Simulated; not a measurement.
**H₃S+ (triplet): one geometry, many settings**

Aim: run H₃S+ (triplet) at one geometry under a spread of methods and options, and see what each costs and gives.

Method: the settings change from run to run; program: unnamed code, Gaussian basis.

16 further runs of the same task are left out: 7 that didn't finish, 9 set aside as unsound or not needed. Runs told in other sessions of the task aren't counted.

## Step 1: The system

The geometry is a PBE0/def2-TZVP stationary point (not a proven minimum).

4 atoms, charge 1, spin multiplicity 3.

Atoms are counted from 1 here; the program's logs count them from 0.

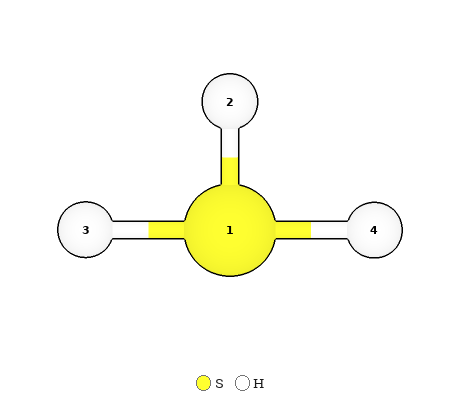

The structure; sulfur yellow, hydrogen white; atoms are numbered from 1 in the order of the file.

## Step 2: CISD/6-31G

Input file in.yaml:

```yaml
crystal:
  periodic: [false, false, false]
  atoms:
    - {symbol: S, position_ang: [0.000000, -0.039104, 0.000000]}
    - {symbol: H, position_ang: [0.000000, 1.318376, 0.000000]}
    - {symbol: H, position_ang: [0.000000, -0.037193, 1.520127]}
    - {symbol: H, position_ang: [0.000000, -0.037193, -1.520127]}
basis:
  gaussian: {orbitals: 6-31G, fitting: {mean_field: def2-universal-jkfit}}
total_charge: 1
magnetization: {spin_polarized: false, initial_magnetization: 2}
correlation: {active_space: {ras: {orbitals: [3, 2, 9], electrons: 8, max_holes: 2, max_particles: 2}, fixed_orbitals: true}}
accuracy: high
```

Launch:

```
$ dft run in.yaml --threads 1 --pin off --events-out ev --progress --plain --max-ram 2393MiB
```

What it wrote:

```text
Functional definition: HF
  name "HF"
  cite "Fock, Z. Phys. 61, 126 (1930) doi:10.1007/BF01340294"
  parent pbe
  exchange = exact_x
  correlation = 0
182 factors; integrals over basis functions are off by at most 1.1e-1 eV
mean field evaluation 1: about -10849.1406 eV, gradient 7.9e0 eV
mean field evaluation 2: about -10849.4207 eV, gradient 1.1e0 eV
mean field evaluation 4: about -10849.4282 eV, gradient 1.6e-4 eV
mean field -10849.42818300 eV, -398.7091317186 hartree, gradient 1.3e-8 eV, S^2 2.000000; 0 other end points of the search recorded, 0 dependent functions left out
reference -10849.42818300 eV, -398.7091317186 hartree; 10, 8 occupied and 9, 11 virtual orbitals, 182 factors
state -10851.64044592 eV, -398.7904308815 hartree
Total energy: -10851.64044592 eV, -398.7904308815 hartree
```

Run time: 0.48 s. Hardware: 1 thread of Arm Neoverse V1, shared host.

From the report: 1,976 determinants.

## Step 3: MRCISD+Q(relaxed)(4,4)/6-31G

Input file in.yaml:

```yaml
crystal:
  periodic: [false, false, false]
  atoms:
    - {symbol: S, position_ang: [0.000000, -0.039104, 0.000000]}
    - {symbol: H, position_ang: [0.000000, 1.318376, 0.000000]}
    - {symbol: H, position_ang: [0.000000, -0.037193, 1.520127]}
    - {symbol: H, position_ang: [0.000000, -0.037193, -1.520127]}
basis:
  gaussian: {orbitals: 6-31G}
total_charge: 1
magnetization: {spin_polarized: false, initial_magnetization: 2}
hamiltonian: {pseudopotentials: {relativity: none}}
correlation: {method: fic_mrcisd_q_relaxed, electrons: valence, active_space: {window: {electrons: 4, orbitals: 4}, states: [{multiplicity: 3, weights: [1, 1, 0.5, 1]}]}}
```

The command is unchanged.

What it wrote:

```text
Functional definition: HF
  name "HF"
  cite "Fock, Z. Phys. 61, 126 (1930) doi:10.1007/BF01340294"
  parent pbe
  exchange = exact_x
  correlation = 0
388 factors; integrals over basis functions are off by at most 6.7e-8 eV
mean field evaluation 1: about -10849.1346 eV, gradient 8.0e0 eV
mean field evaluation 2: about -10849.1408 eV, gradient 8.0e0 eV
mean field evaluation 4: about -10849.4287 eV, gradient 2.4e-1 eV
mean field evaluation 8: about -10849.4289 eV, gradient 6.2e-7 eV
mean field -10849.42885278 eV, -398.7091563328 hartree, gradient 1.7e-6 eV, S^2 2.000000; 0 other end points of the search recorded, 0 dependent functions left out
reference -10849.42885278 eV, -398.7091563328 hartree; 10, 8 occupied and 9, 11 virtual orbitals, 388 factors
state -10849.65483692 eV, -398.7174610968 hartree
state -10845.20721553 eV, -398.5540140253 hartree
state -10843.85882333 eV, -398.5044615258 hartree
state -10841.23339649 eV, -398.4079788690 hartree
contracted CI cycle   1: correlation 0.00000000 eV, 0.0000000000 hartree, residual 9.51e0 eV
contracted CI cycle   2: correlation -1.90204665 eV, -0.0698989250 hartree, residual 1.79e0 eV
contracted CI cycle   3: correlation -1.98564146 eV, -0.0729709778 hartree, residual 4.60e-1 eV
contracted CI cycle   4: correlation -1.99062090 eV, -0.0731539690 hartree, residual 1.40e-1 eV
contracted CI cycle   5: correlation -1.99105824 eV, -0.0731700406 hartree, residual 4.05e-2 eV
contracted CI cycle   6: correlation -1.99109770 eV, -0.0731714908 hartree, residual 1.05e-2 eV
contracted CI cycle   7: correlation -1.99110021 eV, -0.0731715832 hartree, residual 2.55e-3 eV
contracted CI cycle   8: correlation -1.99110036 eV, -0.0731715885 hartree, residual 6.90e-4 eV
state -10849.65483692 eV, -398.7174610968 hartree; corrected -10851.75846169 eV, -398.7947678810 hartree
contracted CI cycle   1: correlation 0.00000000 eV, 0.0000000000 hartree, residual 9.55e0 eV
contracted CI cycle   2: correlation -2.15654574 eV, -0.0792515941 hartree, residual 2.00e0 eV
contracted CI cycle   3: correlation -2.28690578 eV, -0.0840422374 hartree, residual 6.43e-1 eV
contracted CI cycle   4: correlation -2.29946069 eV, -0.0845036216 hartree, residual 2.27e-1 eV
contracted CI cycle   5: correlation -2.30096099 eV, -0.0845587566 hartree, residual 7.40e-2 eV
contracted CI cycle   6: correlation -2.30110277 eV, -0.0845639672 hartree, residual 2.32e-2 eV
contracted CI cycle   7: correlation -2.30111532 eV, -0.0845644281 hartree, residual 6.40e-3 eV
contracted CI cycle   8: correlation -2.30111637 eV, -0.0845644668 hartree, residual 1.71e-3 eV
contracted CI cycle   9: correlation -2.30111644 eV, -0.0845644696 hartree, residual 5.42e-4 eV
state -10845.20721553 eV, -398.5540140253 hartree; corrected -10847.70189183 eV, -398.6456916882 hartree
contracted CI cycle   1: correlation 0.00000000 eV, 0.0000000000 hartree, residual 9.30e0 eV
contracted CI cycle   2: correlation -1.90229831 eV, -0.0699081733 hartree, residual 1.97e0 eV
contracted CI cycle   3: correlation -2.02470296 eV, -0.0744064616 hartree, residual 8.00e-1 eV
contracted CI cycle   4: correlation -2.03702612 eV, -0.0748593291 hartree, residual 3.75e-1 eV
contracted CI cycle   5: correlation -2.04235262 eV, -0.0750550746 hartree, residual 3.38e-1 eV
contracted CI cycle   6: correlation -2.04036123 eV, -0.0749818923 hartree, residual 1.10e-1 eV
contracted CI cycle   7: correlation -2.04068477 eV, -0.0749937820 hartree, residual 5.31e-2 eV
contracted CI cycle   8: correlation -2.04076450 eV, -0.0749967123 hartree, residual 1.55e-2 eV
contracted CI cycle   9: correlation -2.04077206 eV, -0.0749969898 hartree, residual 4.65e-3 eV
contracted CI cycle  10: correlation -2.04077271 eV, -0.0749970138 hartree, residual 1.65e-3 eV
contracted CI cycle  11: correlation -2.04077282 eV, -0.0749970177 hartree, residual 8.04e-4 eV
state -10843.85882333 eV, -398.5044615258 hartree; corrected -10846.02879680 eV, -398.5842065799 hartree
contracted CI cycle   1: correlation 0.00000000 eV, 0.0000000000 hartree, residual 8.85e0 eV
contracted CI cycle   2: correlation -1.81742362 eV, -0.0667890862 hartree, residual 1.95e0 eV
contracted CI cycle   3: correlation -1.81600323 eV, -0.0667368879 hartree, residual 1.91e0 eV
contracted CI cycle   4: correlation -1.91904619 eV, -0.0705236469 hartree, residual 1.07e0 eV
contracted CI cycle   5: correlation -1.94411295 eV, -0.0714448333 hartree, residual 5.39e-1 eV
contracted CI cycle   6: correlation -1.94248583 eV, -0.0713850376 hartree, residual 3.42e-1 eV
contracted CI cycle   7: correlation -1.94565602 eV, -0.0715015399 hartree, residual 1.94e-1 eV
contracted CI cycle   8: correlation -1.94513835 eV, -0.0714825158 hartree, residual 5.59e-1 eV
contracted CI cycle   9: correlation -1.94633265 eV, -0.0715264056 hartree, residual 8.57e-2 eV
contracted CI cycle  10: correlation -1.94650891 eV, -0.0715328831 hartree, residual 3.79e-2 eV
contracted CI cycle  11: correlation -1.94650774 eV, -0.0715328402 hartree, residual 3.27e-2 eV
contracted CI cycle  12: correlation -1.94653485 eV, -0.0715338362 hartree, residual 1.80e-2 eV
contracted CI cycle  13: correlation -1.94654698 eV, -0.0715342821 hartree, residual 1.40e-2 eV
contracted CI cycle  14: correlation -1.94654371 eV, -0.0715341621 hartree, residual 9.52e-3 eV
contracted CI cycle  15: correlation -1.94654667 eV, -0.0715342709 hartree, residual 4.70e-3 eV
contracted CI cycle  16: correlation -1.94654641 eV, -0.0715342613 hartree, residual 8.20e-3 eV
contracted CI cycle  17: correlation -1.94654736 eV, -0.0715342960 hartree, residual 2.32e-3 eV
contracted CI cycle  18: correlation -1.94654752 eV, -0.0715343018 hartree, residual 1.59e-3 eV
contracted CI cycle  19: correlation -1.94654752 eV, -0.0715343018 hartree, residual 1.33e-3 eV
contracted CI cycle  20: correlation -1.94654755 eV, -0.0715343032 hartree, residual 6.28e-4 eV
state -10841.23339649 eV, -398.4079788690 hartree; corrected -10843.30642908 eV, -398.4841614116 hartree
Total energy: -10847.36605171 eV, -398.6333497917 hartree
```

Run time: 0.84 s. Hardware: 1 thread of Arm Neoverse V1, shared host.

From the report: 18 determinants; active occupations (of the averaged states) 1.55, 1.42, 0.58, 0.44.

## Step 4: MRCISD+Q(8,5)/6-31G

in.yaml, as its differences from that of step 3:

```diff
@@ -11,3 +11,3 @@
 magnetization: {spin_polarized: false, initial_magnetization: 2}
-hamiltonian: {pseudopotentials: {relativity: none}}
-correlation: {method: fic_mrcisd_q_relaxed, electrons: valence, active_space: {window: {electrons: 4, orbitals: 4}, states: [{multiplicity: 3, weights: [1, 1, 0.5, 1]}]}}
+correlation: {method: fic_mrcisd_q, electrons: outside_noble_gas, active_space: {window: {electrons: 8, orbitals: 5}}}
+scf: {lower_state_search: full}
```

The command is unchanged.

What it wrote, cut to the lines that bear on the results:

```text
Functional definition: HF
  name "HF"
  cite "Fock, Z. Phys. 61, 126 (1930) doi:10.1007/BF01340294"
  parent pbe
[...]
236 factors; integrals over basis functions are off by at most 3.1e-4 eV
[...]
mean field -10849.42861438 eV, -398.7091475716 hartree, gradient 2.5e-6 eV, S^2 2.000000; 4 other end points of the search recorded, 0 dependent functions left out
reference -10849.42861438 eV, -398.7091475716 hartree; 10, 8 occupied and 9, 11 virtual orbitals, 236 factors
state -10849.42861438 eV, -398.7091475716 hartree
contracted CI cycle   1: correlation 0.00000000 eV, 0.0000000000 hartree, residual 9.83e0 eV
contracted CI cycle   2: correlation -2.06605550 eV, -0.0759261390 hartree, residual 2.22e0 eV
contracted CI cycle   3: correlation -2.19017898 eV, -0.0804875931 hartree, residual 5.99e-1 eV
contracted CI cycle   4: correlation -2.19825976 eV, -0.0807845562 hartree, residual 1.28e-1 eV
contracted CI cycle   5: correlation -2.19860029 eV, -0.0807970704 hartree, residual 2.82e-2 eV
contracted CI cycle   6: correlation -2.19861872 eV, -0.0807977477 hartree, residual 7.58e-3 eV
contracted CI cycle   7: correlation -2.19862027 eV, -0.0807978048 hartree, residual 2.50e-3 eV
contracted CI cycle   8: correlation -2.19862045 eV, -0.0807978112 hartree, residual 6.70e-4 eV
state -10849.42861438 eV, -398.7091475716 hartree; corrected -10851.76651778 eV, -398.7950639369 hartree
Total energy: -10851.76651778 eV, -398.7950639369 hartree
```

It took 0.42 s on 1 thread of Arm Neoverse V1, shared host.

From the report: 6 determinants; active occupations 2.00, 2.00, 2.00, 1.00, 1.00.

(Continued in part 2 of 2.)
